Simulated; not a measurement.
# GaN (P6_3mc): Ta_Ga, q = −1

One charge state (−1) of a substitutional impurity in GaN (P6_3mc), run in a cell of 72 host atoms with 1 Ga taken out and 1 Ta put in.

Main program and level: unnamed code; plane-wave PAW DFT, r2SCAN; relaxation and single points of a defect supercell at fixed charge in a uniform background.

## (1) Set-up

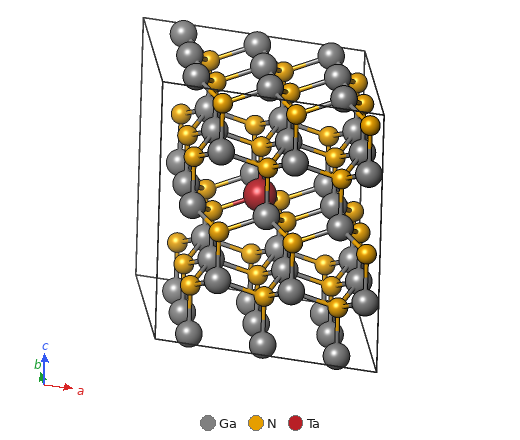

The cell as given, slightly off an axis (gallium grey, nitrogen orange, tantalum red). Some periodic images of atoms are drawn too.

The cell holds 72 atoms: 35 Ga, 36 N and 1 Ta. Its edges and angles: a = 9.550 Å, b = 9.550 Å, c = 10.368 Å, α = 90.0°, β = 90.0°, γ = 120.0°. It derives from GaN (space group P6_3mc). Nearest the centre at fractional (0.444, 0.556, 0.500): Ta34 at 0.00 Å, N11 at 1.95 Å, N43 at 1.95 Å, N35 at 1.95 Å, N40 at 1.95 Å, Ga9 at 3.18 Å, Ga13 at 3.18 Å, Ga41 at 3.18 Å. The cell carries charge −1.

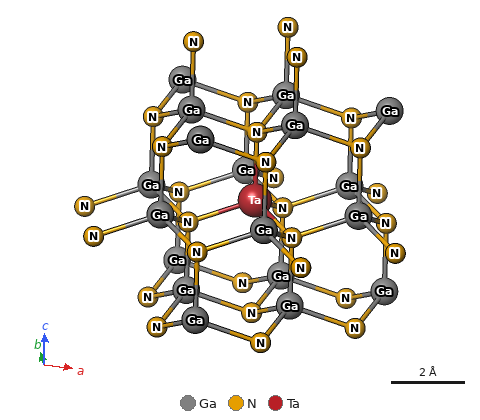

The atoms within 5 Å of the centre.

Coordinates:

```xyz
72
Lattice="9.5498 0.0000 0.0000 -4.7749 8.2704 0.0000 0.0000 0.0000 10.3677" Properties=species:S:1:pos:R:3 pbc="T T T"
Ga    1.5916    0.9189    2.5873
Ga    0.0000    1.8379    5.1792
N     1.5916    0.9189    4.5405
N     0.0000    1.8379    1.9486
Ga    1.5916    0.9189    7.7711
Ga    0.0000    1.8379   10.3630
N     1.5916    0.9189    9.7243
N     0.0000    1.8379    7.1324
Ga    0.0000    3.6757    2.5873
Ga   -1.5916    4.5947    5.1792
N     0.0000    3.6757    4.5405
N    -1.5916    4.5947    1.9486
Ga    0.0000    3.6757    7.7711
Ga   -1.5916    4.5947   10.3630
N     0.0000    3.6757    9.7243
N    -1.5916    4.5947    7.1324
Ga   -1.5916    6.4325    2.5873
Ga   -3.1833    7.3515    5.1792
N    -1.5916    6.4325    4.5405
N    -3.1833    7.3515    1.9486
Ga   -1.5916    6.4325    7.7711
Ga   -3.1833    7.3515   10.3630
N    -1.5916    6.4325    9.7243
N    -3.1833    7.3515    7.1324
Ga    4.7749    0.9189    2.5873
Ga    3.1833    1.8379    5.1792
N     4.7749    0.9189    4.5405
N     3.1833    1.8379    1.9486
Ga    4.7749    0.9189    7.7711
Ga    3.1833    1.8379   10.3630
N     4.7749    0.9189    9.7243
N     3.1833    1.8379    7.1324
Ga    3.1833    3.6757    2.5873
Ta    1.5916    4.5947    5.1792
N     3.1833    3.6757    4.5405
N     1.5916    4.5947    1.9486
Ga    3.1833    3.6757    7.7711
Ga    1.5916    4.5947   10.3630
N     3.1833    3.6757    9.7243
N     1.5916    4.5947    7.1324
Ga    1.5916    6.4325    2.5873
Ga    0.0000    7.3515    5.1792
N     1.5916    6.4325    4.5405
N     0.0000    7.3515    1.9486
Ga    1.5916    6.4325    7.7711
Ga    0.0000    7.3515   10.3630
N     1.5916    6.4325    9.7243
N     0.0000    7.3515    7.1324
Ga    7.9582    0.9189    2.5873
Ga    6.3665    1.8379    5.1792
N     7.9582    0.9189    4.5405
N     6.3665    1.8379    1.9486
Ga    7.9582    0.9189    7.7711
Ga    6.3665    1.8379   10.3630
N     7.9582    0.9189    9.7243
N     6.3665    1.8379    7.1324
Ga    6.3665    3.6757    2.5873
Ga    4.7749    4.5947    5.1792
N     6.3665    3.6757    4.5405
N     4.7749    4.5947    1.9486
Ga    6.3665    3.6757    7.7711
Ga    4.7749    4.5947   10.3630
N     6.3665    3.6757    9.7243
N     4.7749    4.5947    7.1324
Ga    4.7749    6.4325    2.5873
Ga    3.1833    7.3515    5.1792
N     4.7749    6.4325    4.5405
N     3.1833    7.3515    1.9486
Ga    4.7749    6.4325    7.7711
Ga    3.1833    7.3515   10.3630
N     4.7749    6.4325    9.7243
N     3.1833    7.3515    7.1324
```

The host's dielectric constants go in as inputs: (5.83, 5.83, 6.02) for the electrons alone, (10.10, 10.10, 11.19) with the ions, computed on the host (DFPT, PBEsol, on the r2SCAN cell), and a cell off the functional's own equilibrium shifts the ionic part.

The cell's shortest repeat is 9.5 Å.

The run is spin-polarised, with the moment locked to 1 μB.

## (2) Relaxation, r2SCAN

Each atom starts 0.05 Å or so off its site in a random direction: a symmetric start keeps its symmetry, and would miss off-centre moves and Jahn–Teller distortions. Forces are taken at one point at (¼, ¼, ¼). The cell holds 1 electron more than the neutral one, with a uniform background that keeps it neutral on the whole. The electron count is odd, so at least one spin is unpaired; this run locks the moment at 1 μB.

qm1_M1.relax/input.yaml reads:

```yaml
crystal:
  lattice:
    - [3.18327254, 0.0, 0.0]
    - [-1.59163627, 2.75679489, 0.0]
    - [0.0, 0.0, 5.18383161]
  atoms:
    - { symbol: Ga, position: [0.66666667, 0.33333333, 0.49910624] }
    - { symbol: Ga, position: [0.33333333, 0.66666667, 0.99910624] }
    - { symbol: "N", position: [0.66666667, 0.33333333, 0.87589376] }
    - { symbol: "N", position: [0.33333333, 0.66666667, 0.37589376] }
  supercell: [3, 3, 2]
  defects: [{ substitution: { at: 33, symbol: Ta } }]
total_charge: -1
basis:
  ecutwfc: 500
  xc_grid: 2
hamiltonian:
  xc: r2scan
  pseudopotentials: { kind: paw, paw: { folder: soft_1 } }
kpoints:
  mp_grid: { grid: [1, 1, 1], shift: [0.25, 0.25, 0.25] }
magnetization:
  spin_polarized: true
  initial_magnetization: 1
  spin_locking: { lock_magnetization: hard }
scf:
  occupations: { method: fixed }
  max_iter: 100
output:
  forces: true
  charged_corrections: { epsilon: [5.83, 5.83, 6.02], static_epsilon: [10.1, 10.1, 11.19] }
relax:
  f_tol: 0.02
  max_steps: 80
  random_displacement: { amplitude: 0.05, seed: 4932 }
checkpoint:
  write: "../qm1_M1.relax.run"
  compress: false
  write_wavefunctions: true
  write_every: 100000
```

The run is started by

```sh
> dft run input.yaml --threads 4 --pin off --max-ram 15073MiB --backend cpu --events-out ev --progress --plain --runs-dir out
```

Numbers of over 12 decimals in the logs are rounded to 6 here.

The log of the run:

```text
[... repeated set-up lines and file paths are left out, and long positions are rounded to six places ...]
Warning: This run holds its total moment fixed (magnetization.spin_locking.lock_magnetization: hard) and mixes its density by anderson or broyden (scf.mixing.algorithm, typed or taken by auto). [...]
Engine: dft, aarch64-unknown-linux-gnu
Pseudopotentials: kind: paw
Pseudopotential: Ga, paw, valence charge 13, recommended cutoff 500 eV (meta_gga), soft_1/Ga.paw
Pseudopotential: N, paw, valence charge 5, recommended cutoff 500 eV (meta_gga), soft_1/N.paw
Pseudopotential: Ta, paw, valence charge 13, recommended cutoff 500 eV (meta_gga), soft_1/Ta.paw
Functional definition: r2SCAN
  parameter k0 = 0.174
  parameter k1 = 0.065
  parameter a1 = 4.9479
  exchange = r2scan_x(k0 = k0, k1 = k1, a1 = a1)
  correlation = r2scan_c
Crystal: 72 atoms, lattice volume = 818.845 Å³
Basis set: ecut = 500 eV, 20899 PW (Γ), exchange–correlation on 144×144×160 points (8 copies of the dense FFT grid, shifted against one another)
Bands: 397, of which v1, the nominal top of the filled ones, is band 325 counted from 1 (324 counted from 0)
Symmetry: 1 space group operations
k-points: 1
Non-local potential: Ga, projectors of the file, l = 0: 2, l = 1: 2, l = 2: 3, l = 3: 1
Non-local potential: N, projectors of the file, l = 0: 2, l = 1: 2, l = 2: 1
Non-local potential: Ta, projectors of the file, l = 0: 3, l = 1: 2, l = 2: 2, l = 3: 1
PAW form: soft (Blöchl's): semilocal exchange-correlation on the pseudo side does not see the compensation charge
PAW frozen core: Ga, regenerated for the run's functional (the file was generated under x = pbe(κ = 0.804, μ = 0.219515), c = pbe(β = 0.066725))
PAW frozen core: N, regenerated for the run's functional (the file was generated under x = pbe(κ = 0.804, μ = 0.219515), c = pbe(β = 0.066725))
PAW frozen core: Ta, regenerated for the run's functional (the file was generated under x = pbe(κ = 0.804, μ = 0.219515), c = pbe(β = 0.066725))
PAW one-centre angular grid: Ga, 590 points (default); XC on 160 Gauss nodes
PAW one-centre angular grid: N, 302 points (default); XC on 160 Gauss nodes
PAW one-centre angular grid: Ta, 590 points (default); XC on 160 Gauss nodes
Initial density: superposition of atomic densities (chi_scale 0.1, normalization cell, long waves kept (reshape's long-wave potential 0.15 eV rms))
Starting moments: Σ|m| = 1 μB on 72 of 72 sites
Initial wavefunctions: pseudopotential atomic-orbital guess
Functional: x = r2scan, c = r2scan; τ floored in thin density (d = 2e-4 eV/Å³)
SCF iter   1: F=—  HF=-156503.843121 eV  |F-HF|=—  |Δ(HF+E_count)|=         —  Δρ=5.62e-2 (↑5.56e-2 ↓5.62e-2)  dr2=9.68e1  dr2_τ=2.76e0  dr2_m=2.15e-1  M=1.000 μB ∫|m|=1.057 μB  β_m=1.20  ethr=3.10e-3  ⟨swp⟩=5.0  Hψ=2097  notcnv=0  defer=138
preconditioner: auto → Resta (q_TF=auto, 2.625 Å⁻¹)  ε∞=4.5  [insulator: Δε(μ)=0.154 eV  Ē_g=17.458 eV  n_scr=236 (ndim 8)  ℏωp=32.9 eV  f_vac=0.000  ε∞_Penn≈4.5]
spin=Collinear: Resta preconditioning applied to the charge; magnetization (m = ρ↑ − ρ↓) channel mixes plain (no charge-response kernel on spin).
SCF iter   2: F=—  HF=-156489.733250 eV  |F-HF|=—  |Δ(HF+E_count)|=    1.41e1  Δρ=3.56e-2 (↑3.56e-2 ↓3.55e-2)  dr2=3.18e1  dr2_τ=2.35e-1  dr2_m=6.58e-3  M=1.000 μB ∫|m|=1.167 μB  β_m=1.20  ethr=3.10e-3  ⟨swp⟩=3.0  Hψ=1525  notcnv=0  defer=138  κ⁻¹=1.0e0(r=1)
SCF iter   3: F=—  HF=-156487.709051 eV  |F-HF|=—  |Δ(HF+E_count)|=    2.02e0  Δρ=2.18e-2 (↑2.18e-2 ↓2.04e-2)  dr2=1.06e1  dr2_τ=2.19e-1  dr2_m=1.02e-1  M=1.000 μB ∫|m|=2.063 μB  β_m=1.20  ethr=3.10e-3  ⟨swp⟩=3.0  Hψ=1538  notcnv=0  defer=137  κ⁻¹=4.1e-1(r=2)
SCF iter   4: F=—  HF=-156487.883904 eV  |F-HF|=—  |Δ(HF+E_count)|=   1.75e-1  Δρ=1.24e-2 (↑1.24e-2 ↓1.22e-2)  dr2=2.94e0  dr2_τ=2.72e-2  dr2_m=5.52e-3  M=1.000 μB ∫|m|=2.540 μB  β_m=1.20  ethr=1.64e-3  ⟨swp⟩=2.5  Hψ=1431  notcnv=0  defer=136  κ⁻¹=2.2e-2(r=3)
SCF iter   5: F=—  HF=-156487.873580 eV  |F-HF|=—  |Δ(HF+E_count)|=   1.03e-2  Δρ=6.99e-3 (↑6.99e-3 ↓5.73e-3)  dr2=9.68e-1  dr2_τ=1.83e-2  dr2_m=5.41e-2  M=1.000 μB ∫|m|=2.018 μB  β_m=1.20  ethr=4.53e-4  ⟨swp⟩=2.5  Hψ=1419  notcnv=0  defer=139  κ⁻¹=8.0e-3(r=4)
SCF iter   6: F=—  HF=-156487.977277 eV  |F-HF|=—  |Δ(HF+E_count)|=   1.04e-1  Δρ=5.31e-3 (↑5.31e-3 ↓3.55e-3)  dr2=1.17e0  dr2_τ=1.07e-2  dr2_m=1.74e-2  M=1.000 μB ∫|m|=1.457 μB  β_m=1.20  ethr=1.49e-4  ⟨swp⟩=3.0  Hψ=1426  notcnv=0  defer=141  κ⁻¹=1.8e-3(r=5)
SCF iter   7: F=—  HF=-156487.856574 eV  |F-HF|=—  |Δ(HF+E_count)|=   1.21e-1  Δρ=2.59e-3 (↑2.27e-3 ↓2.59e-3)  dr2=2.04e-1  dr2_τ=1.96e-3  dr2_m=2.99e-3  M=1.000 μB ∫|m|=1.349 μB  β_m=1.20  ethr=1.49e-4  ⟨swp⟩=3.5  Hψ=1424  notcnv=0  defer=141  κ⁻¹=1.2e-3(r=6)
SCF iter   8: F=—  HF=-156487.940171 eV  |F-HF|=—  |Δ(HF+E_count)|=   8.36e-2  Δρ=6.06e-3 (↑6.06e-3 ↓1.13e-3)  dr2=8.17e-1  dr2_τ=1.95e-2  dr2_m=7.53e-2  M=1.000 μB ∫|m|=2.135 μB  β_m=1.20  ethr=3.14e-5  ⟨swp⟩=3.0  Hψ=1426  notcnv=0  defer=141  κ⁻¹=4.2e-4(r=7)
SCF iter   9: F=—  HF=-156487.921903 eV  |F-HF|=—  |Δ(HF+E_count)|=   1.83e-2  Δρ=2.49e-3 (↑2.49e-3 ↓1.05e-3)  dr2=1.39e-1  dr2_τ=2.78e-3  dr2_m=9.94e-3  M=1.000 μB ∫|m|=2.148 μB  β_m=1.20  ethr=3.14e-5  ⟨swp⟩=4.5  Hψ=1327  notcnv=0  defer=141  κ⁻¹=1.1e-4(r=8)
SCF iter  10: F=—  HF=-156487.925099 eV  |F-HF|=—  |Δ(HF+E_count)|=   3.20e-3  Δρ=1.22e-3 (↑1.22e-3 ↓7.69e-4)  dr2=3.06e-2  dr2_τ=4.85e-4  dr2_m=1.53e-3  M=1.000 μB ∫|m|=2.140 μB  β_m=1.20  ethr=2.15e-5  ⟨swp⟩=2.5  Hψ=1423  notcnv=0  defer=141  κ⁻¹=9.9e-5(r=8)
SCF iter  11: F=—  HF=-156487.928829 eV  |F-HF|=—  |Δ(HF+E_count)|=   3.73e-3  Δρ=3.96e-4 (↑3.96e-4 ↓2.42e-4)  dr2=2.63e-3  dr2_τ=4.97e-5  dr2_m=2.71e-4  M=1.000 μB ∫|m|=2.079 μB  β_m=1.20  ethr=4.72e-6  ⟨swp⟩=2.5  Hψ=1418  notcnv=0  defer=141  κ⁻¹=6.8e-5(r=8)
SCF iter  12: F=—  HF=-156487.929771 eV  |F-HF|=—  |Δ(HF+E_count)|=   9.42e-4  Δρ=3.63e-4 (↑3.63e-4 ↓9.90e-5)  dr2=2.59e-3  dr2_τ=5.95e-5  dr2_m=2.28e-4  M=1.000 μB ∫|m|=2.068 μB  β_m=1.20  ethr=4.06e-7  ⟨swp⟩=2.0  Hψ=1381  notcnv=0  defer=141  κ⁻¹=3.5e-5(r=8)
SCF iter  13: F=—  HF=-156487.929807 eV  |F-HF|=—  |Δ(HF+E_count)|=   3.62e-5  Δρ=1.31e-4 (↑1.31e-4 ↓6.12e-5)  dr2=3.06e-4  dr2_τ=5.72e-6  dr2_m=2.32e-5  M=1.000 μB ∫|m|=2.077 μB  β_m=1.20  ethr=3.98e-7  ⟨swp⟩=2.0  Hψ=1311  notcnv=0  defer=141  κ⁻¹=1.4e-5(r=8)
SCF iter  14: F=—  HF=-156487.929889 eV  |F-HF|=—  |Δ(HF+E_count)|=   8.23e-5  Δρ=8.02e-5 (↑8.02e-5 ↓3.22e-5)  dr2=1.17e-4  dr2_τ=2.36e-6  dr2_m=1.04e-5  M=1.000 μB ∫|m|=2.080 μB  β_m=1.20  ethr=4.72e-8  ⟨swp⟩=2.0  Hψ=1311  notcnv=0  defer=141  κ⁻¹=4.0e-6(r=8)
[...]
SCF iter   3: F=—  HF=-156490.256181 eV  |F-HF|=—  |Δ(HF+E_count)|=   5.55e-6  Δρ=1.30e-4 (↑1.29e-4 ↓1.30e-4)  dr2=2.29e-4  dr2_τ=1.96e-6  dr2_m=2.29e-7  M=1.000 μB ∫|m|=2.743 μB  β_m=1.20  ethr=8.12e-8  ⟨swp⟩=2.0  Hψ=1311  notcnv=0  defer=131  κ⁻¹=3.3e-2(r=2)
SCF iter   4: F=—  HF=-156490.256203 eV  |F-HF|=—  |Δ(HF+E_count)|=   2.21e-5  Δρ=3.50e-5 (↑3.10e-5 ↓3.50e-5)  dr2=2.58e-5  dr2_τ=2.94e-7  dr2_m=2.62e-7  M=1.000 μB ∫|m|=2.743 μB  β_m=1.20  ethr=3.52e-8  ⟨swp⟩=2.0  Hψ=1312  notcnv=0  defer=131  κ⁻¹=2.8e-3(r=3)
SCF iter   5: F=—  HF=-156490.256755 eV  |F-HF|=—  |Δ(HF+E_count)|=   5.52e-4  Δρ=1.48e-5 (↑1.48e-5 ↓1.48e-5)  dr2=5.73e-6  dr2_τ=4.40e-8  dr2_m=3.08e-8  M=1.000 μB ∫|m|=2.742 μB  β_m=1.20  ethr=3.98e-9  ⟨swp⟩=2.0  Hψ=1312  notcnv=0  defer=131  κ⁻¹=7.6e-4(r=4)
SCF iter   6: F=—  HF=-156490.256756 eV  |F-HF|=—  |Δ(HF+E_count)|=   1.18e-6  Δρ=9.28e-6 (↑8.97e-6 ↓9.28e-6)  dr2=1.94e-6  dr2_τ=1.47e-8  dr2_m=1.20e-8  M=1.000 μB ∫|m|=2.743 μB  β_m=1.20  ethr=8.83e-10  ⟨swp⟩=2.0  Hψ=1312  notcnv=0  defer=131  κ⁻¹=2.6e-4(r=5)
SCF iter   7: F=—  HF=-156490.256757 eV  |F-HF|=—  |Δ(HF+E_count)|=   2.52e-7  Δρ=2.77e-6 (↑2.77e-6 ↓2.44e-6)  dr2=1.53e-7  dr2_τ=1.99e-9  dr2_m=5.23e-9  M=1.000 μB ∫|m|=2.743 μB  β_m=1.20  ethr=2.98e-10  ⟨swp⟩=2.0  Hψ=1312  notcnv=0  defer=131  κ⁻¹=3.9e-5(r=6)
SCF iter   8: F=-156490.256757 eV  HF=-156490.256757 eV  |F-HF|=5.57e-8  |Δ(HF+E_count)|=   6.53e-8  Δρ=1.50e-6 (↑1.50e-6 ↓1.43e-6)  dr2=4.93e-8  dr2_τ=5.24e-10  dr2_m=5.96e-10  M=1.000 μB ∫|m|=2.743 μB  ethr=1.54e-11  ⟨swp⟩=3.5  Hψ=2101  notcnv=0
SCF 7 converged in 8 iterations: F = -156490.256757 eV  dr2 = 4.93e-8
relax step   7: F+E_penalty+E_count = -156490.25675670 eV  Δ(F+E_penalty+E_count) = -1.623e-4 eV  max|allowed force component| = 1.153e-2 eV/Å  Δτ_max = 0.0075 Å  (8 SCF iters, accepted)
NSCF: frozen V_eff on 1 k-points
the band table was solved once a step of the walk had ended and its energy, with any forces and stress, was formed, with the checks that follow a solve (3005 applications of the Hamiltonian). They found nothing against the state; [...]
iter 1 solved again at ethr=7.57e-12 eV; its pass at ethr=3.10e-3 eV (dr2=4.91e-8 eV) is discarded
SCF iter   1: F=—  HF=-156490.256757 eV  |F-HF|=—  |Δ(HF+E_count)|=         —  Δρ=1.50e-6 (↑1.50e-6 ↓1.43e-6)  dr2=4.93e-8  dr2_τ=5.24e-10  dr2_m=5.96e-10  M=1.000 μB ∫|m|=2.743 μB  β_m=1.20  ethr=7.57e-12  ⟨swp⟩=1.0  Hψ=2206  notcnv=0
SCF iter   2: F=-156490.256757 eV  HF=-156490.256757 eV  |F-HF|=3.50e-8  |Δ(HF+E_count)|=   3.23e-8  Δρ=1.11e-6 (↑1.11e-6 ↓1.10e-6)  dr2=2.81e-8  dr2_τ=2.55e-10  dr2_m=5.97e-11  M=1.000 μB ∫|m|=2.743 μB  ethr=7.57e-12  ⟨swp⟩=3.0  Hψ=1779  notcnv=0
SCF 8 converged in 2 iterations: F = -156490.256757 eV  dr2 = 2.81e-8
NSCF: frozen V_eff on 1 k-points
the band table was solved once a step of the walk had ended and its energy, with any forces and stress, was formed, with the checks that follow a solve (2241 applications of the Hamiltonian). They found nothing against the state; [...]
SCF converged after 2 iterations
Stability not checked: this state was not tested for a lower state beside it, because the mixer in use, unlike msr1, does not test its closes by its own steps (another_mixer; see scf.mixing.algorithm and scf.lower_state_search)
Magnetization: 1.0000 μB (325.0000 up, 324.0000 down)
Absolute magnetization: 2.7241 μB (∫|ρ↑−ρ↓|, with the PAW one-centre terms)
Spin contamination: 0.9789 ħ² per cell (⟨S²⟩ above its minimum at these occupations)
Per-site moments (μB) at R_I (Å): [(-0.00161129, 0.801215), (0.00113128, 0.793991), (-0.015865, 0.803602), [... 69 left out ...]
Free energy (F): -156490.256757 eV
Harris-Foulkes:  -156490.256757 eV  (|F-HF|=3.50e-8)
Internal energy: -156490.256757 eV  (E = F + TS)
E sigma→0 (E₀):  -156490.256757 eV
Fermi energy:    13.451227 (↑ 12.862023, ↓ 13.451227) eV
--- Per-component energies (eV) ---
  E_band       = -600.011051
  E_kinetic    = 8974.511907
  E_local      = -50338.461825  (includes V_loc(G=0)·N_el)
  E_nonlocal   = -1830.832792
  E_hartree    = 31759.191881
  E_xc         = -4437.449354
  E_vxc        = -5270.077113  (∫ρ·V_xc dr)
  E_paw        = -83408.250692  (= ΣΔE_a)
  E_vpaw       = -15940.243450  (= ΣTr[D̂ρ^β])
  E_aug_tail   = 0.000868  (compensation charges beyond the density's cutoff)
  E_vtau       = 286.709260  (kinetic-family band-sum trace: ∫τ·v_τ [+ j·A + Jᵃ·Aᵃ] dr)
  E_ewald      = -57184.288593
  E_core_change = -24.678157  (= ΣΔE_core)
  E_smearing   = -0.000000  (= −TS)
  E_closure    = -0.000000  (closes the sum)
  E_deformation_potential = -18.322559  (in the stress; not in F)
  Σ components = -156490.256757   (vs F -156490.256757, Δ=0.00e0)
--- Forces (eV/Å), atoms counted from 1 ---
  atom   1  Ga    -0.00075971    -0.00230290    -0.00322728
  atom   2  Ga    -0.00434580    -0.00477378     0.00209780
  [... 6 atoms left out ...]
  atom   9  Ga     0.00024264     0.00342217    -0.00419488
  [... 1 atom left out ...]
  atom  11  N     -0.00215379    -0.00022995     0.00393013
  [... 1 atom left out ...]
  atom  13  Ga     0.00618114     0.00261150    -0.00015652
  [... 19 atoms left out ...]
  atom  33  Ga     0.00116820     0.00236969    -0.00418338
  atom  34  Ta     0.00231860     0.00274516    -0.00265058
  atom  35  N     -0.00138355     0.00213232     0.00681134
  [... 4 atoms left out ...]
  atom  40  N      0.00187436    -0.00552865     0.00339277
  atom  41  Ga    -0.00009574    -0.00499952    -0.00046213
  [... 1 atom left out ...]
  atom  43  N     -0.00114673     0.00710378    -0.00746991
  [... 1 atom left out ...]
  atom  45  Ga    -0.00026376    -0.00728209    -0.00022796
  [... 27 atoms left out ...]
  max |Σ_I F_I| component: 6.86e-3 eV/Å
--- Charged-cell corrections in eV (Makov–Payne, q = -1.000 e, ε = [10.100, 10.100, 11.190]) ---
  F (periodic)     = -156490.256757  (uncorrected; the corrections below are reported, never added to it)
  E_corr1          = +0.209877  (monopole, q²α_M/2ε̄L, of the cell on which ε is isotropic)
  F Makov-Payne    = -156490.046880  (F + E_corr1; no measured alignment; for a localised charge, not one spread in a band: unchecked)
  no potential alignment in this run, which stands beside a crystal: run the host's input off dft write-host-input, and read the two finished runs by dft place-levels (neither reads a slab, a wire or a sheet, whose cell leaves a vacuum)
--- Band table (eV) ---
  k-point 0 ↑: bands = ["-57.7062", "-23.9739", "-23.9662", "-23.8978", [... 389 left out ...] "18.7557", "18.8124", "18.8659", "19.0226"]
  k-point 0 ↓: bands = ["-57.0759", "-23.1317", "-23.1084", "-22.7248", [... 389 left out ...] "18.7440", "18.7911", "18.8710", "19.0199"]
--- Relaxed structure (7 steps of the walk, 7 accepted, 0 SCFs on fresh bases) ---
  F+E_penalty+E_count = -156490.25675670 eV   max|allowed force component| = 1.153e-2 eV/Å
  atoms:
    - { symbol: Ga, position: [0.222694, 0.110683, 0.250231] }
    - { symbol: Ga, position: [0.107233, 0.218254, 0.501278] }
    [... 6 atoms left out ...]
    - { symbol: Ga, position: [0.216610, 0.440879, 0.247079] }
    [... 1 atom left out ...]
    - { symbol: N, position: [0.204468, 0.435361, 0.434021] }
    [... 1 atom left out ...]
    - { symbol: Ga, position: [0.224092, 0.444331, 0.750432] }
    [... 19 atoms left out ...]
    - { symbol: Ga, position: [0.558630, 0.441012, 0.247943] }
    - { symbol: Ta, position: [0.444415, 0.555442, 0.481218] }
    - { symbol: N, position: [0.564779, 0.435199, 0.435517] }
    [... 4 atoms left out ...]
    - { symbol: N, position: [0.444966, 0.553882, 0.689008] }
    - { symbol: Ga, position: [0.559012, 0.783261, 0.246615] }
    [... 1 atom left out ...]
    - { symbol: N, position: [0.564757, 0.795207, 0.433716] }
    [... 1 atom left out ...]
    - { symbol: Ga, position: [0.555013, 0.775100, 0.750144] }
    [... 27 atoms left out ...]
```

It took 9.7 min on 4 threads of Arm Neoverse V1, shared host; peak memory 5 GiB; 38 min of CPU time.

[end of part 1 of 2]

[Logs are printed without paths, hosts, clocks, repeated set-up lines and the standing remarks that a program may print on its own settings, such as how far it seeks lower states.]

[Hosts, paths, dates, database ids (printed as entryN), source tags and the programs' standing remarks are cut or masked in the printed files.]

[A defect's name tells the site on which it was built; relaxed atoms can leave that site.]

[For some hosts the program warned that the k-mesh of the response run may be too coarse for force constants and the static dielectric constant; such warnings are not shown here.]
